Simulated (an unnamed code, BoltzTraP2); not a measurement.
**InP: gap and masses at several levels of theory**

Which level of theory is worth its cost for the band edges of InP?

Calculated with the unnamed code; DFT LDA, scalar-relativistic, plane waves, PAW, in the first sound run; inputs show where later runs differ.

The database entry behind the starting cell differs from later determinations by our own check (0.1 to 0.3 % short, probably kX units), so it need not match the best structure at ambient conditions.

## (1) Starting point

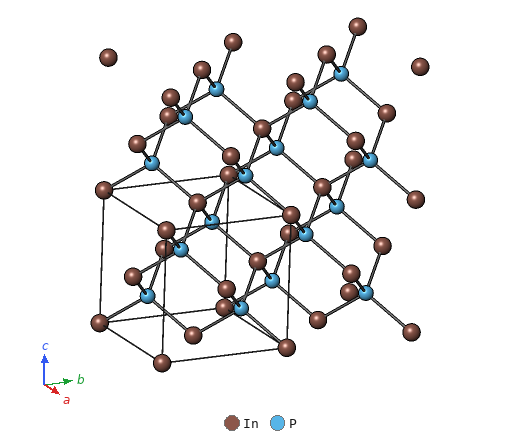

The starting structure, seen slightly off an axis (indium brown, phosphorus blue). 1×2×2 cells are drawn. This picture shows the conventional cell, with its axes. Bonds to atoms that aren't drawn are left out. Some periodic images of atoms are drawn too.

## (2) Run at the given cell

The cell keeps its given size, so that the results do not carry the functional's error in volume. Symmetry or small forces leave the ions in place.

input.yaml reads:

```yaml
crystal:
  lattice:
    - [0.0, 2.9305, 2.9305]
    - [2.9305, 0.0, 2.9305]
    - [2.9305, 2.9305, 0.0]
  atoms:
    - { symbol: In, position: [0.0, 0.0, 0.0] }
    - { symbol: P, position: [0.75, 0.75, 0.75] }
kpoints:
  mp_grid: { grid: [10, 10, 10] }
hamiltonian:
  xc: lda
scf:
  occupations: { method: gaussian, width: 0.02 }
output:
  forces: true
  stress: true
  eigenvalues: true
  populations: true
  write_density: true
  write_potential: true
  elf: true
  volumetric_format: npy
```

Started as:

```sh
$ dft run input.yaml --threads 4 --pin off --max-ram 9216MiB --backend cpu --events-out ev --progress --plain --runs-dir out
```

Numbers of over 12 decimals in the logs are rounded to 6 here.

Log:

```text
Engine: dft, x86_64-unknown-linux-gnu
Pseudopotentials: kind: paw
Pseudopotential: In, paw, valence charge 13, recommended cutoff 420 eV (normal), In.paw
Pseudopotential: P, paw, valence charge 5, recommended cutoff 420 eV (normal), P.paw
Functional definition: SPW92
  exchange = slater_x
  correlation = pw_c
Crystal: 2 atoms, lattice volume = 50.333 Å³
Basis set: ecut = 420 eV, 941 PW (Γ)
[...]
k-point 1: bands = [... 5 lower, -4.7006, 5.5095, 6.6135, 6.6135, 8.0718, 10.7593, 10.8897, 10.8897]
  k-point 2: bands = [... 5 lower, -4.3673, 3.9675, 6.3253, 6.3253, 8.3924, 11.2690, 11.2690, 11.3740]
  k-point 46: bands = [... 5 lower, -2.3188, 0.9987, 3.7933, 3.8170, 10.4038, 10.6556, 12.7376, 13.1745]
--- Löwdin populations: 2 sites ---
  site symbol       q [e]
     0     In     12.7527
     1      P      5.2041
  spilling = 0.002397 (of n_electrons = 18.000000)
[key lines of the parts left out:]
SCF converged after 6 iterations
Free energy (F): -6183.549331 eV
Fermi energy:    6.982905 eV
P = ⅓ Tr σ = -1.1982 GPa (-11.982 kbar)
```

The job ended after 9.7 s (4 threads of Intel Xeon Platinum 8259CL at 2.50GHz (Skylake/Cascade Lake), shared host; peak memory 0.42 GiB; 8.6 s of CPU time).

This step gave:

```yaml
free_energy: -6183.5493 eV
pressure: -1.198 GPa
energy_per_atom: -3091.7747 eV
volume_per_atom: 25.17 Å³
vbm_k: 0, 0, 0
cbm_k: 0, 0, 0
gap_on_the_ground_state_mesh: 0.4823 eV
direct_gap_on_the_ground_state_mesh: 0.4823 eV
```

At this level the gap is 0.48 eV on the k-mesh of the self-consistent run, which can miss the band edges.

## (3) Curvature at the band edges

Central differences along 13 directions give the curvature at each extremum. Two step lengths are used, which the caption names.

input.yaml, the sections that differ from step 2:

```yaml
scf:
  occupations: { method: gaussian, width: 0.01 }
  n_extra_bands: 8
output:
  eigenvalues: true
  eigenstates:
    kpoints:
      - [0.0, 0.0, 0.0]
      - [0.0, 0.003731228, 0.003731228]
      - [0.003731228, 0.0, 0.003731228]
      - [0.003731228, 0.003731228, 0.0]
      - [0.002638377, 0.002638377, 0.005276754]
      - [-0.002638377, 0.002638377, 0.0]
      - [0.002638377, 0.005276754, 0.002638377]
      - [-0.002638377, 0.0, 0.002638377]
      [... 151 more points cut here ...]
checkpoint:
  read: start.run
  write: ck
  compress: false
  write_wavefunctions: false
  write_every: 100000
# crystal, kpoints, hamiltonian: as in step 2
```

Log:

```text
[...]
Crystal: 2 atoms, lattice volume = 50.333 Å³
Basis set: ecut = 420 eV, 941 PW (Γ)
Bands: 17, of which v1, the nominal top of the filled ones, is band 9 counted from 1 (8 counted from 0)
Symmetry: 24 space group operations
[...]
k-points: 47 of 1000 (time reversal used)
[...]
--- Band table (eV; the first three rows and the last of 47) ---
  k-point 0: bands = [... 5 lower, -4.8165, 6.7414, 6.7414, 6.7414, 7.2236, 10.7000, 10.7000, 10.7000, ... 4 higher]
  k-point 1: bands = [... 5 lower, -4.7006, 5.5095, 6.6136, 6.6136, 8.0718, 10.7593, 10.8897, 10.8897, ... 4 higher]
  k-point 2: bands = [... 5 lower, -4.3672, 3.9675, 6.3253, 6.3253, 8.3924, 11.2691, 11.2691, 11.3740, ... 4 higher]
  k-point 46: bands = [... 5 lower, -2.3188, 0.9988, 3.7933, 3.8171, 10.4038, 10.6557, 12.7376, 13.1745, ... 4 higher]
[key lines of the parts left out:]
SCF converged after 3 iterations
Free energy (F): -6183.549331 eV
Fermi energy:    6.982608 eV
```

Wall time 2.9 s (4 threads); peak memory 0.42 GiB.

This step gave:

- gap: 0.4823 eV
- least direct gap at the extrema: 0.4823 eV

Principal masses from central differences at 0.008 and 0.03 1/Å; none where several bands meet, where no mass tensor could be fitted or where the gap at the point is too small for a parabola. Band extrema:

| band | point | k1 | k2 | k3 | valleys in the zone | degeneracy | E - E_VBM (eV) | direct gap there (eV) | m1 (m_e) | m2 (m_e) | m3 (m_e) | DOS mass of one valley (m_e) | conductivity mass (m_e) | non-parabolicity (1/eV) |
| --- | --- | --- | --- | --- | --- | --- | --- | --- | --- | --- | --- | --- | --- | --- |
| conduction | Γ | 0 | 0 | 0 | 1 | 1 | 0.4823 | 0.4823 | 0.0389 | 0.0389 | 0.0389 | 0.0389 | 0.0389 | 2 |
| conduction | L | 0 | 0 | -0.5 | 4 | 1 | 1.308 | 2.298 | 0.132 | 0.132 | 2.15 | 0.335 | 0.192 | - |
| valence | Γ | 0 | 0 | 0 | 1 | 3 | 0 | 0.4823 | - | - | - | - | - | - |

The refined gap is 0.482 eV, within a few meV of the value on the ground-state mesh. The valence top is threefold here, which spin–orbit coupling would split.

## (4) Ground state, PBE with spin–orbit coupling

This step: DFT PBE, spin-orbit coupling, plane waves, PAW (unnamed code).

input.yaml, the sections that differ from step 3:

```yaml
hamiltonian:
  xc: pbe
  pseudopotentials: { kind: paw_fr }
scf:
  occupations: { method: gaussian, width: 0.01 }
output:
  forces: true
  stress: true
  eigenvalues: true
  populations: true
  write_density: true
  write_potential: true
  elf: true
  volumetric_format: npy
magnetization:
  noncollinear: true
  spin_orbit: true
# crystal, kpoints: as in step 3
# checkpoint: removed
```

Log:

```text
[...]
non-collinear run that drives no moment, with spin-orbit: no starting moment large enough to seed its density (crystal.atoms[].spin), no starting occupations that ask for one, no magnetisation constraint and no magnetic field, so the semilocal B_xc is pinned to zero
Crystal: 2 atoms, lattice volume = 50.333 Å³
[...]
k-point 2: bands = [... 14 lower, 6.5399, 6.5399, 6.6226, 6.6365, 8.8287, 8.8287, 11.4563, 11.4563, ... 4 higher]
  k-point 46: bands = [... 14 lower, 4.0089, 4.0965, 4.1482, 4.1937, 10.7585, 10.8058, 11.0241, 11.0431, ... 4 higher]
--- Löwdin populations: 2 sites ---
  site symbol       q [e]
     0     In     12.6974
     1      P      5.2584
  spilling = 0.002450 (of n_electrons = 18.000000)
[key lines of the parts left out:]
SCF converged after 7 iterations
Magnetization: |M| = 0.0000 μB,  M = (+0.0000, +0.0000, +0.0000) μB
Free energy (F): -6355.909052 eV
Fermi energy:    7.367932 eV
P = ⅓ Tr σ = 3.2676 GPa (32.676 kbar)
```

Run time: 7.4 s. Hardware: 4 threads; peak memory 0.6 GiB; 26 s of CPU time.

Numbers from this step:

```yaml
free_energy: -6355.9091 eV
pressure: 3.268 GPa
energy_per_atom: -3177.9545 eV
gap_on_the_ground_state_mesh: 0.6877 eV
direct_gap_on_the_ground_state_mesh: 0.6877 eV
```

Between step 2 and this run (PBE spin-orbit and smearing width 0.01 eV) the value for the gap on the ground-state mesh moves from 0.482 eV to 0.688 eV.

## (5) Effective masses, PBE with spin–orbit coupling

input.yaml, the sections that differ from step 4:

```yaml
scf:
  occupations: { method: gaussian, width: 0.01 }
  n_extra_bands: 16
output:
  eigenvalues: true
  eigenstates:
    kpoints:
      - [0.0, 0.0, 0.0]
      - [0.0, 0.003731228, 0.003731228]
      - [0.003731228, 0.0, 0.003731228]
      - [0.003731228, 0.003731228, 0.0]
      - [0.002638377, 0.002638377, 0.005276754]
      - [-0.002638377, 0.002638377, 0.0]
      - [0.002638377, 0.005276754, 0.002638377]
      - [-0.002638377, 0.0, 0.002638377]
      [... 151 more points cut here ...]
checkpoint:
  read: start.run
  write: ck
  compress: false
  write_wavefunctions: false
  write_every: 100000
# crystal, kpoints, hamiltonian, magnetization: as in step 4
```

Log:

```text
[...]
k-point 0: bands = [... 14 lower, 7.0240, 7.0240, 7.0240, 7.0240, 7.7118, 7.7118, 10.7730, 10.7730, ... 12 higher]
  k-point 1: bands = [... 14 lower, 6.8305, 6.8305, 6.8991, 6.9086, 8.4954, 8.4954, 10.9473, 10.9473, ... 12 higher]
  k-point 2: bands = [... 14 lower, 6.5399, 6.5399, 6.6226, 6.6365, 8.8287, 8.8287, 11.4563, 11.4563, ... 12 higher]
  k-point 46: bands = [... 14 lower, 4.0089, 4.0965, 4.1482, 4.1937, 10.7586, 10.8058, 11.0241, 11.0431, ... 12 higher]
[key lines of the parts left out:]
SCF converged after 3 iterations
Magnetization: |M| = 0.0000 μB,  M = (+0.0000, +0.0000, +0.0000) μB
Free energy (F): -6355.909050 eV
Fermi energy:    7.367957 eV
```

The job ended after 19 s (4 threads; peak memory 0.61 GiB).

Numbers from this step:

| Property | Result |
| --- | --- |
| gap | 0.6877 eV |
| valence splittings | 0.099 eV below the top, at the valence-band maximum |
| split-off energy at Γ | 0.099 eV |
| least direct gap at the extrema | 0.6877 eV |

Principal masses from central differences at 0.008 and 0.03 1/Å; none where several bands meet, where no mass tensor could be fitted or where the gap at the point is too small for a parabola. Band extrema:

| band | point | k1 | k2 | k3 | valleys in the zone | degeneracy | E - E_VBM (eV) | direct gap there (eV) | m1 (m_e) | m2 (m_e) | m3 (m_e) | DOS mass of one valley (m_e) | conductivity mass (m_e) | non-parabolicity (1/eV) |
| --- | --- | --- | --- | --- | --- | --- | --- | --- | --- | --- | --- | --- | --- | --- |
| conduction | Γ | 0 | 0 | 0 | 1 | 2 | 0.6877 | 0.6877 | 0.0568 | 0.0568 | 0.0568 | 0.0568 | 0.0568 | 1.4 |
| conduction | L | 0 | 0 | -0.5 | 4 | 2 | 1.474 | 2.423 | 0.142 | 0.142 | 2.18 | 0.352 | 0.206 | - |
| valence | Γ | 0 | 0 | 0 | 1 | 4 | 0 | 0.6877 | - | - | - | - | - | - |

The gap goes from 0.48 eV at the first level to 0.69 eV.

## (6) Ground state, BLYP

This step: DFT BLYP, scalar-relativistic, plane waves, PAW (unnamed code).

input.yaml, the sections that differ from step 5:

```yaml
hamiltonian:
  xc: blyp
scf:
  occupations: { method: gaussian, width: 0.01 }
output:
  forces: true
  stress: true
  eigenvalues: true
  populations: true
# crystal, kpoints: as in step 5
# magnetization: removed
# checkpoint: removed
```

Log:

```text
[...]
Crystal: 2 atoms, lattice volume = 50.333 Å³
Basis set: ecut = 420 eV, 941 PW (Γ), exchange–correlation on 60×60×60 points (8 copies of the dense FFT grid, shifted against one another)
Bands: 13, of which v1, the nominal top of the filled ones, is band 9 counted from 1 (8 counted from 0)
Symmetry: 24 space group operations
[...]
k-points: 47 of 1000 (time reversal used)
[...]
k-point 1: bands = [... 5 lower, -4.0030, 6.2217, 7.2849, 7.2849, 8.8278, 11.5904, 11.6931, 11.6931]
  k-point 2: bands = [... 5 lower, -3.6762, 4.6967, 7.0054, 7.0054, 9.1825, 12.0669, 12.0669, 12.2219]
  k-point 46: bands = [... 5 lower, -1.6998, 1.7567, 4.5669, 4.5977, 11.3042, 11.4147, 13.5801, 14.0994]
--- Löwdin populations: 2 sites ---
  site symbol       q [e]
     0     In     12.6900
     1      P      5.2648
  spilling = 0.002509 (of n_electrons = 18.000000)
[key lines of the parts left out:]
SCF converged after 7 iterations
Free energy (F): -6374.018239 eV
Fermi energy:    7.707738 eV
P = ⅓ Tr σ = 6.7576 GPa (67.576 kbar)
```

Elapsed: 2.2 s, on 4 threads; peak memory 0.42 GiB; 6.6 s of CPU time.

Numbers from this step:

```
free energy                         : -6374.0182 eV
pressure                            : 6.758 GPa
energy per atom                     : -3187.0091 eV
gap on the ground-state mesh        : 0.5998 eV
direct gap on the ground-state mesh : 0.5998 eV
```

Between step 2 and this run (BLYP and smearing width 0.01 eV) the value for the gap on the ground-state mesh moves from 0.482 eV to 0.600 eV.

## (7) Curvature at the band edges, BLYP

Against step 3, at the same geometry, the functional changes.

input.yaml, the sections that differ from step 6:

```yaml
scf:
  occupations: { method: gaussian, width: 0.01 }
  n_extra_bands: 8
output:
  eigenvalues: true
  eigenstates:
    kpoints:
      - [0.0, 0.0, 0.0]
      - [0.0, 0.003731228, 0.003731228]
      - [0.003731228, 0.0, 0.003731228]
      - [0.003731228, 0.003731228, 0.0]
      - [0.002638377, 0.002638377, 0.005276754]
      - [-0.002638377, 0.002638377, 0.0]
      - [0.002638377, 0.005276754, 0.002638377]
      - [-0.002638377, 0.0, 0.002638377]
      [... 151 more points cut here ...]
checkpoint:
  read: start.run
  write: ck
  compress: false
  write_wavefunctions: false
  write_every: 100000
# crystal, kpoints, hamiltonian: as in step 6
```

Total energies of two functionals don't compare.

Log:

```text
[...]
Crystal: 2 atoms, lattice volume = 50.333 Å³
Basis set: ecut = 420 eV, 941 PW (Γ), exchange–correlation on 60×60×60 points (8 copies of the dense FFT grid, shifted against one another)
Bands: 17, of which v1, the nominal top of the filled ones, is band 9 counted from 1 (8 counted from 0)
Symmetry: 24 space group operations
[...]
k-points: 47 of 1000 (time reversal used)
[...]
--- Band table (eV; the first three rows and the last of 47) ---
  k-point 0: bands = [... 5 lower, -4.1168, 7.4078, 7.4078, 7.4078, 8.0075, 11.5088, 11.5088, 11.5088, ... 4 higher]
  k-point 1: bands = [... 5 lower, -4.0030, 6.2217, 7.2849, 7.2849, 8.8278, 11.5904, 11.6931, 11.6931, ... 4 higher]
  k-point 2: bands = [... 5 lower, -3.6761, 4.6967, 7.0055, 7.0055, 9.1825, 12.0669, 12.0669, 12.2219, ... 4 higher]
  k-point 46: bands = [... 5 lower, -1.6998, 1.7567, 4.5669, 4.5977, 11.3042, 11.4147, 13.5801, 14.0994, ... 4 higher]
[key lines of the parts left out:]
SCF converged after 3 iterations
Free energy (F): -6374.018239 eV
Fermi energy:    7.707751 eV
```

The job ended after 4.6 s (4 threads; peak memory 0.42 GiB).

This step gave:

```
gap                             : 0.5998 eV
least direct gap at the extrema : 0.5998 eV
```

Principal masses from central differences at 0.008 and 0.03 1/Å; none where several bands meet, where no mass tensor could be fitted or where the gap at the point is too small for a parabola. Band extrema:

| band | point | k1 | k2 | k3 | valleys in the zone | degeneracy | E - E_VBM (eV) | direct gap there (eV) | m1 (m_e) | m2 (m_e) | m3 (m_e) | DOS mass of one valley (m_e) | conductivity mass (m_e) | non-parabolicity (1/eV) |
| --- | --- | --- | --- | --- | --- | --- | --- | --- | --- | --- | --- | --- | --- | --- |
| conduction | Γ | 0 | 0 | 0 | 1 | 1 | 0.5998 | 0.5998 | 0.048 | 0.048 | 0.048 | 0.048 | 0.048 | 1.6 |
| conduction | L | 0 | 0 | -0.5 | 4 | 1 | 1.47 | 2.436 | 0.142 | 0.142 | 2.23 | 0.355 | 0.206 | - |
| valence | Γ | 0 | 0 | 0 | 1 | 3 | 0 | 0.5998 | - | - | - | - | - | - |

The gap goes from 0.48 eV at the first level to 0.60 eV.

## (8) Ground state, r2SCAN

The same cell under r2SCAN, with the cutoff that its files recommend.

This step: DFT r2SCAN, scalar-relativistic, plane waves, PAW (unnamed code).

input.yaml, the sections that differ from step 7:

```yaml
hamiltonian:
  xc: r2scan
scf:
  occupations: { method: gaussian, width: 0.01 }
output:
  forces: true
  stress: true
  eigenvalues: true
  populations: true
# crystal, kpoints: as in step 7
# checkpoint: removed
```

Log:

```text
[...]
Crystal: 2 atoms, lattice volume = 50.333 Å³
Basis set: ecut = 500 eV, 1243 PW (Γ), exchange–correlation on 128×128×128 points (64 copies of the dense FFT grid, shifted against one another)
Bands: 13, of which v1, the nominal top of the filled ones, is band 9 counted from 1 (8 counted from 0)
Symmetry: 24 space group operations
[...]
k-point 1: bands = [... 5 lower, -5.0607, 5.7133, 6.6896, 6.6896, 8.7022, 11.3210, 11.4387, 11.4387]
  k-point 2: bands = [... 5 lower, -4.7136, 4.1134, 6.3984, 6.3984, 9.0376, 11.8259, 11.8259, 12.0008]
  k-point 46: bands = [... 5 lower, -2.6285, 1.0871, 3.8148, 3.8645, 10.8973, 11.2245, 13.4326, 13.8240]
--- Löwdin populations: 2 sites ---
  site symbol       q [e]
     0     In     12.6562
     1      P      5.2971
  spilling = 0.002595 (of n_electrons = 18.000000)
[key lines of the parts left out:]
SCF converged after 6 iterations
Free energy (F): -6371.733182 eV
Fermi energy:    7.399765 eV
P = ⅓ Tr σ = 1.6875 GPa (16.875 kbar)
```

It took 4.2 s on 4 threads; peak memory 0.56 GiB.

This step gave:

```
free energy                         : -6371.7332 eV
pressure                            : 1.688 GPa
energy per atom                     : -3185.8666 eV
gap on the ground-state mesh        : 1.165 eV
direct gap on the ground-state mesh : 1.165 eV
```

Against step 6 (now r2SCAN and cutoff 500 eV), the gap on the ground-state mesh goes from 0.600 to 1.16 eV and the pressure goes from 6.76 GPa to 1.69 GPa.

## (9) Curvature at the band edges, r2SCAN

input.yaml, the sections that differ from step 8:

```yaml
scf:
  occupations: { method: gaussian, width: 0.01 }
  n_extra_bands: 8
output:
  eigenvalues: true
  eigenstates:
    kpoints:
      - [0.0, 0.0, 0.0]
      - [0.0, 0.003731228, 0.003731228]
      - [0.003731228, 0.0, 0.003731228]
      - [0.003731228, 0.003731228, 0.0]
      - [0.002638377, 0.002638377, 0.005276754]
      - [-0.002638377, 0.002638377, 0.0]
      - [0.002638377, 0.005276754, 0.002638377]
      - [-0.002638377, 0.0, 0.002638377]
      [... 204 more points cut here ...]
checkpoint:
  read: start.run
  write: ck
  compress: false
  write_wavefunctions: false
  write_every: 100000
# crystal, kpoints, hamiltonian: as in step 8
```

Log:

```text
[...]
Crystal: 2 atoms, lattice volume = 50.333 Å³
Basis set: ecut = 500 eV, 1243 PW (Γ), exchange–correlation on 128×128×128 points (64 copies of the dense FFT grid, shifted against one another)
Bands: 17, of which v1, the nominal top of the filled ones, is band 9 counted from 1 (8 counted from 0)
Symmetry: 24 space group operations
[...]
k-points: 47 of 1000 (time reversal used)
[...]
--- Band table (eV; the first three rows and the last of 47) ---
  k-point 0: bands = [... 5 lower, -5.1818, 6.8173, 6.8173, 6.8173, 7.9823, 11.2445, 11.2445, 11.2445, ... 4 higher]
  k-point 1: bands = [... 5 lower, -5.0607, 5.7134, 6.6896, 6.6896, 8.7022, 11.3210, 11.4387, 11.4387, ... 4 higher]
  k-point 2: bands = [... 5 lower, -4.7136, 4.1134, 6.3985, 6.3985, 9.0376, 11.8259, 11.8259, 12.0008, ... 4 higher]
  k-point 46: bands = [... 5 lower, -2.6285, 1.0871, 3.8148, 3.8645, 10.8973, 11.2246, 13.4326, 13.8240, ... 4 higher]
[key lines of the parts left out:]
SCF converged after 3 iterations
Free energy (F): -6371.733182 eV
Fermi energy:    7.399800 eV
```

Run time: 12 s. Hardware: 4 threads; peak memory 0.53 GiB.

This step gave:

- gap: 1.165 eV
- least direct gap at the extrema: 1.165 eV

Principal masses from central differences at 0.008 and 0.03 1/Å; none where several bands meet, where no mass tensor could be fitted or where the gap at the point is too small for a parabola. Band extrema:

| band | point | k1 | k2 | k3 | valleys in the zone | degeneracy | E - E_VBM (eV) | direct gap there (eV) | m1 (m_e) | m2 (m_e) | m3 (m_e) | DOS mass of one valley (m_e) | conductivity mass (m_e) | non-parabolicity (1/eV) |
| --- | --- | --- | --- | --- | --- | --- | --- | --- | --- | --- | --- | --- | --- | --- |
| conduction | Γ | 0 | 0 | 0 | 1 | 1 | 1.165 | 1.165 | 0.0815 | 0.0815 | 0.0815 | 0.0815 | 0.0815 | 0.97 |
| conduction | L | 0 | 0 | -0.5 | 4 | 1 | 1.86 | 2.868 | 0.146 | 0.146 | 2.06 | 0.352 | 0.211 | - |
| conduction | X | 0 | -0.5 | -0.5 | 3 | 1 | 2.006 | 4.417 | 0.256 | 0.256 | 2.15 | 0.52 | 0.362 | - |
| valence | Γ | 0 | 0 | 0 | 1 | 3 | 0 | 1.165 | - | - | - | - | - | - |

The gap goes from 0.48 eV at the first level to 1.17 eV.

(Part 1 of 2 ends here.)

[Launcher and loader lines and one remark on files are left out of these logs.]

[Logs are printed without paths, hosts, clocks, repeated set-up lines and the standing remarks that a program may print on its own settings, such as how far it seeks lower states.]

[Hosts, paths, dates, database ids (printed as entryN), source tags and the programs' standing remarks are cut or masked in the printed files.]
